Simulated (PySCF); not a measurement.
# A workflow on C4H4O (SMILES c1ccoc1)

We compute a structure relaxation (HF/6-31G*), then vibrational wavenumbers, then a single-point energy (NEVPT2(10,10)/pc-0) of C4H4O. 

The results are computed with PySCF 2.14.0.

**Measured values to compare with.**

From NIST CCCBDB, for the gas: dipole moment 0.66 D.

How close the calculation comes is told below.

## (1) The system as given

The species is C4H4O (9 atoms), meant as a singlet with charge 0. SMILES: `c1ccoc1`. All atoms were displaced at random from a relaxed shape. The run starts from this shape.

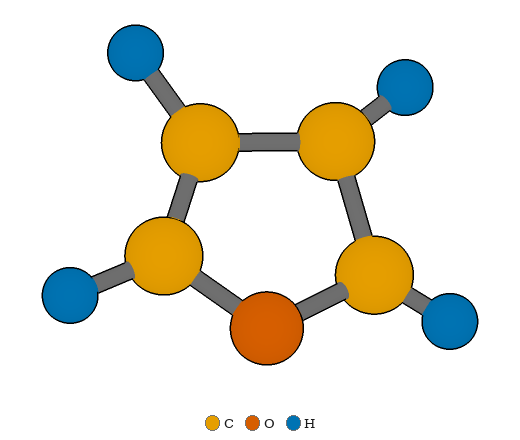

The structure, seen from a chosen angle (carbon amber, oxygen orange, hydrogen blue).

## (2) A geometry optimisation at HF/6-31G(d) (spherical functions) (run 1)

Contents of input.py:

```python
from pyscf import gto, scf
from pyscf.geomopt.geometric_solver import kernel as optimise

molecule = gto.M(
    atom=[
    ('C', (0.242530, 0.996897, -0.092286)),
    ('C', (0.891602, -0.187354, -0.651687)),
    ('C', (-0.000164, -1.291315, -0.231052)),
    ('O', (-0.873539, -0.656285, 0.671774)),
    ('C', (-0.818885, 0.668620, 0.630325)),
    ('H', (0.654843, 2.080495, -0.224940)),
    ('H', (1.637028, -0.488748, -1.231839)),
    ('H', (0.019239, -2.223992, -0.213036)),
    ('H', (-1.564869, 1.267090, 1.237706)),
],
    max_memory=1860,
    basis='6-31g*',
    spin=0,
    verbose=3,
)

mf = scf.RHF(molecule)
converged, mol_eq = optimise(mf, maxsteps=100)
print('converged:', converged)
print(mol_eq.tostring())

mf.reset(mol_eq)
molecule = mol_eq
mf.kernel()
e_tot = mf.e_tot
print(f'total energy: {e_tot:.8f} hartree')
```

On the command line:

```console
$ OMP_NUM_THREADS=1 python input.py
```

Standard output:

```text
maxiter                   100
----------------------------------------------------------
Custom engine selected.
Bonds will be generated from interatomic distances less than 1.20 times sum of covalent radii
27 internal coordinates being used (instead of 27 Cartesians)
Internal coordinate system (atoms numbered from 1):
Distance 1-2
Distance 1-5
Distance 1-6
Distance 2-3
Distance 2-7
Distance 3-4
Distance 3-8
Distance 4-5
Distance 5-9
Angle 2-1-6
Angle 5-1-6
Angle 1-2-7
Angle 3-2-7
Angle 2-3-8
Angle 4-3-8
Angle 3-4-5
Angle 1-5-9
Angle 4-5-9
Out-of-Plane 1-2-5-6
Out-of-Plane 2-1-3-7
Out-of-Plane 3-2-4-8
Out-of-Plane 5-1-4-9
Dihedral 5-1-2-3
Dihedral 5-1-2-7
Dihedral 6-1-2-3
Dihedral 6-1-2-7
Dihedral 2-1-5-4
Dihedral 2-1-5-9
Dihedral 6-1-5-4
Dihedral 6-1-5-9
Dihedral 1-2-3-4
Dihedral 1-2-3-8
Dihedral 7-2-3-4
Dihedral 7-2-3-8
Dihedral 2-3-4-5
Dihedral 8-3-4-5
Dihedral 3-4-5-1
Dihedral 3-4-5-9
Translation-X 1-9
Translation-Y 1-9
Translation-Z 1-9
Rotation-A 1-9
Rotation-B 1-9
Rotation-C 1-9
> ===== Optimization Info: ====
> Job type: Energy minimization
> Maximum number of optimization cycles: 100
> Initial / maximum trust radius (Angstrom): 0.100 / 0.300
> Convergence Criteria:
> Will converge when all 5 criteria are reached:
>  |Delta-E| < 1.00e-06
>  RMS-Grad  < 3.00e-04
>  Max-Grad  < 4.50e-04
>  RMS-Disp  < 1.20e-03
>  Max-Disp  < 1.80e-03
> === End Optimization Info ===

Geometry optimization cycle 1
Cartesian coordinates (Angstrom)
 Atom        New coordinates             dX        dY        dZ
   C   0.242530   0.996897  -0.092286    0.000000  0.000000  0.000000
   C   0.891602  -0.187354  -0.651687    0.000000  0.000000  0.000000
   C  -0.000164  -1.291315  -0.231052    0.000000  0.000000  0.000000
[... 5 lines of this table left out ...]
   H  -1.564869   1.267090   1.237706    0.000000  0.000000  0.000000

WARN: Mole.unit (angstrom) is changed to Bohr

converged SCF energy = -228.54978386947
--------------- RHF_Scanner gradients ---------------
         x                y                z
0 C    -0.0710083943    -0.0697036991     0.0395296460
1 C     0.1537045129     0.0779359069    -0.0785487793
2 C    -0.0423579070    -0.3015261304    -0.0292042770
[... 5 lines of this table left out ...]
8 H    -0.0289548546     0.0252529108     0.0232028753
----------------------------------------------
cycle 1: E = -228.549783869  dE = -228.55  norm(grad) = 0.428517
Step    0 : Gradient = 1.428e-01/3.059e-01 (rms/max) Energy = -228.5497838695
Hessian Eigenvalues: 2.30115e-02 2.31575e-02 2.41586e-02 ... 5.82617e-01 5.92945e-01 6.16312e-01

Geometry optimization cycle 2
Cartesian coordinates (Angstrom)
 Atom        New coordinates             dX        dY        dZ
   C   0.290491   1.053606  -0.105775    0.047961  0.056709 -0.013489
   C   0.821309  -0.177566  -0.608124   -0.070293  0.009788  0.043563
   C  -0.020744  -1.164914  -0.170767   -0.020580  0.126401  0.060285
[... 5 lines of this table left out ...]
   H  -1.482315   1.164535   1.167841    0.082554 -0.102555 -0.069865
converged SCF energy = -228.607244542395
--------------- RHF_Scanner gradients ---------------
         x                y                z
0 C     0.0027310446     0.0190364559    -0.0025433389
1 C     0.0275375160     0.0467546149     0.0000916758
2 C    -0.0280792397    -0.0047950608    -0.0104273307
[... 5 lines of this table left out ...]
8 H    -0.0038626127    -0.0009507839     0.0019603473
----------------------------------------------
cycle 2: E = -228.607244542  dE = -0.0574607  norm(grad) = 0.120707
Step    1 : Displace = 9.303e-02/1.490e-01 (rms/max) Trust = 1.000e-01 (=) Grad = 4.024e-02/8.217e-02 (rms/max) E (change) = -228.6072445424 (-5.746e-02) Quality = 0.678
Hessian Eigenvalues: 2.30099e-02 2.34209e-02 2.42096e-02 ... 5.78943e-01 5.87220e-01 6.91381e-01

Geometry optimization cycle 3
Cartesian coordinates (Angstrom)
 Atom        New coordinates             dX        dY        dZ
   C   0.256439   0.970475  -0.085914   -0.034053 -0.083131  0.019861
   C   0.824777  -0.227361  -0.620088    0.003468 -0.049794 -0.011964
   C   0.023114  -1.146932  -0.182165    0.043858  0.017983 -0.011399
[... 5 lines of this table left out ...]
   H  -1.522472   1.258566   1.212079   -0.040157  0.094031  0.044238
converged SCF energy = -228.612642833446
--------------- RHF_Scanner gradients ---------------
         x                y                z
0 C    -0.0023643643    -0.0343479061    -0.0028885073
1 C    -0.0222683297    -0.0230532478     0.0235345859
2 C     0.0329180428     0.0672585225    -0.0398316835
[... 5 lines of this table left out ...]
8 H     0.0058680585    -0.0018946953    -0.0051438838
----------------------------------------------
cycle 3: E = -228.612642833  dE = -0.00539829  norm(grad) = 0.12368
Step    2 : Displace = 9.113e-02/1.374e-01 (rms/max) Trust = 1.000e-01 (=) Grad = 4.123e-02/8.482e-02 (rms/max) E (change) = -228.6126428334 (-5.398e-03) Quality = 0.187
Hessian Eigenvalues: 2.30022e-02 2.35407e-02 2.42060e-02 ... 5.86895e-01 6.02911e-01 8.66704e-01

Geometry optimization cycle 4
Cartesian coordinates (Angstrom)
 Atom        New coordinates             dX        dY        dZ
   C   0.275085   1.021947  -0.093335    0.018646  0.051473 -0.007421
   C   0.798060  -0.218889  -0.599977   -0.026717  0.008472  0.020112
   C   0.005467  -1.206671  -0.168554   -0.017647 -0.059739  0.013612
[... 5 lines of this table left out ...]
   H  -1.498930   1.237195   1.196524    0.023542 -0.021371 -0.015555
converged SCF energy = -228.621573299981
--------------- RHF_Scanner gradients ---------------
         x                y                z
0 C     0.0026101619     0.0100210712    -0.0020559937
1 C    -0.0149688024     0.0093236204     0.0207223243
2 C     0.0000212578    -0.0106741096    -0.0191773640
[... 5 lines of this table left out ...]
8 H     0.0030952202     0.0009075144    -0.0027281830
----------------------------------------------
cycle 4: E = -228.6215733  dE = -0.00893047  norm(grad) = 0.0466637
Step    3 : Displace = 4.915e-02/7.042e-02 (rms/max) Trust = 4.556e-02 (-) Grad = 1.555e-02/2.721e-02 (rms/max) E (change) = -228.6215733000 (-8.930e-03) Quality = 0.723
Hessian Eigenvalues: 2.30037e-02 2.35948e-02 2.42854e-02 ... 5.86425e-01 6.32944e-01 9.56524e-01

Geometry optimization cycle 5
Cartesian coordinates (Angstrom)
 Atom        New coordinates             dX        dY        dZ
   C   0.280671   0.996189  -0.096912    0.005586 -0.025758 -0.003577
   C   0.841019  -0.221719  -0.629794    0.042959 -0.002830 -0.029817
   C  -0.006973  -1.174367  -0.138682   -0.012440  0.032304  0.029871
[... 5 lines of this table left out ...]
   H  -1.495218   1.218904   1.194867    0.003712 -0.018290 -0.001657
converged SCF energy = -228.620387164444
--------------- RHF_Scanner gradients ---------------
         x                y                z
0 C    -0.0060368834    -0.0084281306     0.0022345718
1 C     0.0414169509     0.0174409827    -0.0220004554
2 C    -0.0214843385     0.0046468761     0.0062560518
[... 5 lines of this table left out ...]
8 H    -0.0032357678     0.0009143690     0.0018996364
----------------------------------------------
cycle 5: E = -228.620387164  dE = 0.00118614  norm(grad) = 0.0678751
Step    4 : Displace = 4.182e-02/6.173e-02 (rms/max) Trust = 4.556e-02 (=) Grad = 2.263e-02/5.004e-02 (rms/max) E (change) = -228.6203871644 (+1.186e-03) Quality = -0.225
Hessian Eigenvalues: 2.29533e-02 2.37573e-02 2.42807e-02 ... 5.88585e-01 7.97793e-01 9.64780e-01

Geometry optimization cycle 6
Cartesian coordinates (Angstrom)
 Atom        New coordinates             dX        dY        dZ
   C   0.279902   1.005161  -0.095167   -0.000769  0.008972  0.001745
   C   0.814843  -0.228716  -0.611216   -0.026176 -0.006997  0.018578
   C   0.005506  -1.191087  -0.143021    0.012479 -0.016720 -0.004339
[... 5 lines of this table left out ...]
   H  -1.496415   1.226276   1.198319   -0.001197  0.007372  0.003451
converged SCF energy = -228.623930644278
--------------- RHF_Scanner gradients ---------------
         x                y                z
0 C    -0.0020143671    -0.0019676147     0.0001335129
1 C     0.0058497939     0.0033578039     0.0011377060
2 C    -0.0038314938     0.0012962107    -0.0041829297
[... 5 lines of this table left out ...]
8 H    -0.0009946732     0.0009915736     0.0003289767
----------------------------------------------
cycle 6: E = -228.623930644  dE = -0.00354348  norm(grad) = 0.0126227
Step    5 : Displace = 2.240e-02/3.293e-02 (rms/max) Trust = 2.091e-02 (-) Grad = 4.208e-03/6.840e-03 (rms/max) E (change) = -228.6239306443 (-3.543e-03) Quality = 0.998
Hessian Eigenvalues: 2.29121e-02 2.37271e-02 2.43171e-02 ... 5.91035e-01 7.70432e-01 9.77440e-01

Geometry optimization cycle 7
Cartesian coordinates (Angstrom)
 Atom        New coordinates             dX        dY        dZ
   C   0.277926   1.004879  -0.098353   -0.001976 -0.000283 -0.003186
   C   0.813835  -0.231883  -0.606978   -0.001008 -0.003167  0.004237
   C   0.012429  -1.195925  -0.132652    0.006924 -0.004838  0.010370
[... 5 lines of this table left out ...]
   H  -1.493361   1.226691   1.203034    0.003054  0.000415  0.004715
converged SCF energy = -228.624255639634
--------------- RHF_Scanner gradients ---------------
         x                y                z
0 C    -0.0007582716     0.0009142573    -0.0007520314
1 C     0.0014726746     0.0009241874     0.0018538946
2 C    -0.0012624241    -0.0012236890    -0.0016040049
[... 5 lines of this table left out ...]
8 H     0.0002364240    -0.0000946598    -0.0005107426
----------------------------------------------
cycle 7: E = -228.62425564  dE = -0.000324995  norm(grad) = 0.00443828
Step    6 : Displace = 1.559e-02/2.968e-02 (rms/max) Trust = 2.957e-02 (+) Grad = 1.479e-03/2.542e-03 (rms/max) E (change) = -228.6242556396 (-3.250e-04) Quality = 1.134
Hessian Eigenvalues: 1.69506e-02 2.33750e-02 2.46074e-02 ... 5.91893e-01 8.16696e-01 9.88155e-01

Geometry optimization cycle 8
Cartesian coordinates (Angstrom)
 Atom        New coordinates             dX        dY        dZ
   C   0.279211   1.004396  -0.097524    0.001285 -0.000483  0.000829
   C   0.809466  -0.232837  -0.611381   -0.004369 -0.000954 -0.004403
   C   0.015875  -1.195594  -0.127436    0.003445  0.000331  0.005215
[... 5 lines of this table left out ...]
   H  -1.494132   1.225349   1.204213   -0.000771 -0.001342  0.001180
converged SCF energy = -228.624282147571
--------------- RHF_Scanner gradients ---------------
         x                y                z
0 C     0.0004421425    -0.0003464039     0.0004654951
1 C    -0.0017485050    -0.0011313646     0.0001487781
2 C     0.0010516955     0.0005489598     0.0002817594
[... 5 lines of this table left out ...]
8 H    -0.0001574786     0.0000767330    -0.0000160633
----------------------------------------------
cycle 8: E = -228.624282148  dE = -2.65079e-05  norm(grad) = 0.00275316
Step    7 : Displace = 3.937e-03/6.383e-03 (rms/max) Trust = 4.182e-02 (+) Grad = 9.177e-04/2.088e-03 (rms/max) E (change) = -228.6242821476 (-2.651e-05) Quality = 0.631
Hessian Eigenvalues: 1.32692e-02 2.39805e-02 2.47717e-02 ... 5.86891e-01 8.02714e-01 9.76101e-01

Geometry optimization cycle 9
Cartesian coordinates (Angstrom)
 Atom        New coordinates             dX        dY        dZ
   C   0.277033   1.004624  -0.100424   -0.002178  0.000229 -0.002901
   C   0.812020  -0.232642  -0.609617    0.002555  0.000195  0.001765
   C   0.014300  -1.194923  -0.129414   -0.001574  0.000671 -0.001978
[... 5 lines of this table left out ...]
   H  -1.490897   1.224766   1.209108    0.003235 -0.000583  0.004895
converged SCF energy = -228.624289917337
--------------- RHF_Scanner gradients ---------------
         x                y                z
0 C    -0.0002910396    -0.0001802217    -0.0005502572
1 C    -0.0000211779    -0.0005952889     0.0003599091
2 C     0.0001069389     0.0004812611    -0.0000968483
[... 5 lines of this table left out ...]
8 H    -0.0000797822     0.0000495618     0.0001516586
----------------------------------------------
cycle 9: E = -228.624289917  dE = -7.76977e-06  norm(grad) = 0.00126865
Step    8 : Displace = 5.090e-03/8.601e-03 (rms/max) Trust = 4.182e-02 (=) Grad = 4.229e-04/6.960e-04 (rms/max) E (change) = -228.6242899173 (-7.770e-06) Quality = 0.565
Hessian Eigenvalues: 1.46905e-02 2.39056e-02 2.46030e-02 ... 5.87696e-01 8.01060e-01 9.81050e-01

Geometry optimization cycle 10
Cartesian coordinates (Angstrom)
 Atom        New coordinates             dX        dY        dZ
   C   0.278033   1.004593  -0.098713    0.001000 -0.000032  0.001711
   C   0.811765  -0.232032  -0.610613   -0.000255  0.000609 -0.000997
   C   0.014358  -1.195242  -0.129395    0.000057 -0.000319  0.000020
[... 5 lines of this table left out ...]
   H  -1.492060   1.225372   1.206873   -0.001163  0.000606 -0.002234
converged SCF energy = -228.624292733131
--------------- RHF_Scanner gradients ---------------
         x                y                z
0 C     0.0000193989     0.0002168131    -0.0000050492
1 C     0.0003904733     0.0003086821    -0.0002347481
2 C    -0.0002193903    -0.0003546933     0.0000751034
[... 5 lines of this table left out ...]
8 H     0.0000512994    -0.0000366061    -0.0000598919
----------------------------------------------
cycle 10: E = -228.624292733  dE = -2.81579e-06  norm(grad) = 0.000830124
Step    9 : Displace = 2.222e-03/3.666e-03 (rms/max) Trust = 4.182e-02 (=) Grad = 2.767e-04/5.503e-04 (rms/max) E (change) = -228.6242927331 (-2.816e-06) Quality = 0.733
Hessian Eigenvalues: 1.48638e-02 2.37653e-02 2.45390e-02 ... 5.86236e-01 7.98647e-01 9.73806e-01

Geometry optimization cycle 11
Cartesian coordinates (Angstrom)
 Atom        New coordinates             dX        dY        dZ
   C   0.278122   1.004618  -0.098688    0.000088  0.000026  0.000025
   C   0.811516  -0.232193  -0.610311   -0.000249 -0.000161  0.000302
   C   0.014458  -1.195111  -0.129308    0.000100  0.000130  0.000086
[... 5 lines of this table left out ...]
   H  -1.492010   1.225206   1.206998    0.000050 -0.000165  0.000125
converged SCF energy = -228.624293150901
--------------- RHF_Scanner gradients ---------------
         x                y                z
0 C    -0.0000045782    -0.0000156639     0.0000008361
1 C    -0.0000656976    -0.0000486517     0.0000491895
2 C     0.0000502466     0.0000470236    -0.0000062819
[... 5 lines of this table left out ...]
8 H    -0.0000048203     0.0000006758    -0.0000081740
----------------------------------------------
cycle 11: E = -228.624293151  dE = -4.17771e-07  norm(grad) = 0.000135795
Step   10 : Displace = 3.573e-04/5.816e-04 (rms/max) Trust = 4.182e-02 (=) Grad = 4.526e-05/9.541e-05 (rms/max) E (change) = -228.6242931509 (-4.178e-07) Quality = 0.862
Hessian Eigenvalues: 1.48638e-02 2.37653e-02 2.45390e-02 ... 5.86236e-01 7.98647e-01 9.73806e-01
Converged! =D

converged: True
C           0.27812174        1.00461841       -0.09868772
C           0.81151631       -0.23219295       -0.61031083
C           0.01445799       -1.19511139       -0.12930831
[... 5 lines of this table left out ...]
H          -1.49200969        1.22520625        1.20699809
converged SCF energy = -228.624293150928
total energy: -228.62429315 hartree
```

Run time: 50 s. Hardware: 1 thread of Arm Neoverse V2, shared host; peak memory 0.17 GiB.

Steps, from the record of the run:

```
step  energy from the first frame kept (eV)  largest force (eV/Å)
   0                                 0.0000               15.7292
   1                                -1.5636                4.2254
   2                                -1.7105                4.3614
   3                                -1.9535                1.3992
   4                                -1.9212                2.5729
   5                                -2.0176                0.3517
   6                                -2.0265                0.1307
   7                                -2.0272                0.1074
   8                                -2.0274                0.0358
   9                                -2.0275                0.0283
  10                                -2.0275                0.0049
```

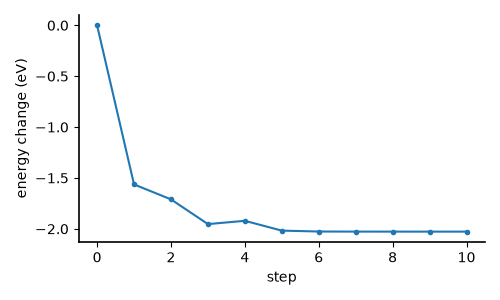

Energy along the run.

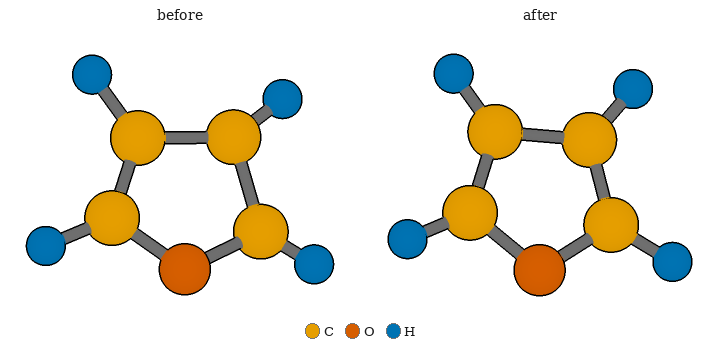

Before and after, at one scale.

After the run. Bond lengths: C1–C2 1.441 Å, C2–C3 1.339 Å, C3–O4 1.344 Å, C1–C5 1.339 Å, O4–C5 1.344 Å, C1–H6 1.070 Å, C2–H7 1.070 Å, C3–H8 1.068 Å, C5–H9 1.068 Å. Some angles: C1–C2–C3 105.6°, C2–C1–C5 105.6°, C2–C3–O4 110.8°, C3–O4–C5 107.1°, C1–C5–O4 110.8°, C1–C2–H7 127.6°, C3–C2–H7 126.8°, C2–C1–H6 127.6°, C5–C1–H6 126.8°, C2–C3–H8 133.0°.

## (3) Vibrational wavenumbers at HF/6-31G(d) (spherical functions) (run 2)

Contents of calc.py:

```python
import numpy
from pyscf import gto, symm
from pyscf.hessian import thermo

mol = gto.M(
    atom=[
    ('C', (0.435685, 1.111523, -0.203816)),
    ('C', (0.969079, -0.125288, -0.715439)),
    ('C', (0.172021, -1.088206, -0.234436)),
    ('O', (-0.803918, -0.564385, 0.526058)),
    ('C', (-0.628538, 0.767664, 0.533224)),
    ('H', (0.805648, 2.101396, -0.372071)),
    ('H', (1.822236, -0.256361, -1.347796)),
    ('H', (0.168086, -2.150902, -0.338781)),
    ('H', (-1.334447, 1.332111, 1.101870)),
],
    basis='6-31g*',
    max_memory=1860,
    verbose=3,
)

myscf = mol.RHF()
myscf.kernel()

e_tot = myscf.e_tot
print('E(%s) = %.9f' % ('HF', e_tot))
hess = myscf.Hessian().kernel()
modes = thermo.harmonic_analysis(mol, hess)
print('frequencies (1/cm)', numpy.round(modes['freq_wavenumber'], 1))
symm.geom.TOLERANCE = 1e-3  # for the symmetry number
th = thermo.thermo(myscf, modes['freq_au'], 800, 101325)
thermo.dump_thermo(mol, th)
```

On the command line:

```console
$ OMP_NUM_THREADS=1 python calc.py
```

Standard output:

```text
converged SCF energy = -228.62429315091
E(HF) = -228.624293151
frequencies (1/cm) [ 660.2  662.9  854.1  862.1  956.4  960.7  990.3 1011.1 1092.8 1161.8
 1168.6 1268.9 1324.1 1416.7 1553.9 1681.3 1770.  3433.8 3446.5 3479.2
 3485.1]
temperature 800.0000 [K]
pressure 101325.00 [Pa]
Rotational constants [GHz] 9.60064 9.52834 4.78218
Symmetry number 1
Zero-point energy (ZPE) 0.07573 [Eh]   198823.162 [J/mol]
                           tot       elec      trans        rot        vib
Entropy [J/mol/K]       364.223      0.000    181.900    113.192     69.131
Cv [J/mol/K]            127.726      0.000     12.472     12.472    102.783
Cp [J/mol/K]            136.041      0.000     20.786     12.472    102.783
Internal energy [J/mol]                      9977.352   9977.352 235346.167
Internal energy [Eh]   -228.52705  -228.62429
Enthalpy [J/mol]                            16628.920   9977.352 235346.167
Enthalpy [Eh]          -228.52452
Gibbs free energy [J/mol]                  -128891.242 -80576.108 180041.512
Gibbs free energy [Eh] -228.63550
```

Wall time 41 s (1 thread of Arm Neoverse V2, shared host); peak memory 0.17 GiB.

(Part 1 of 2 ends here.)
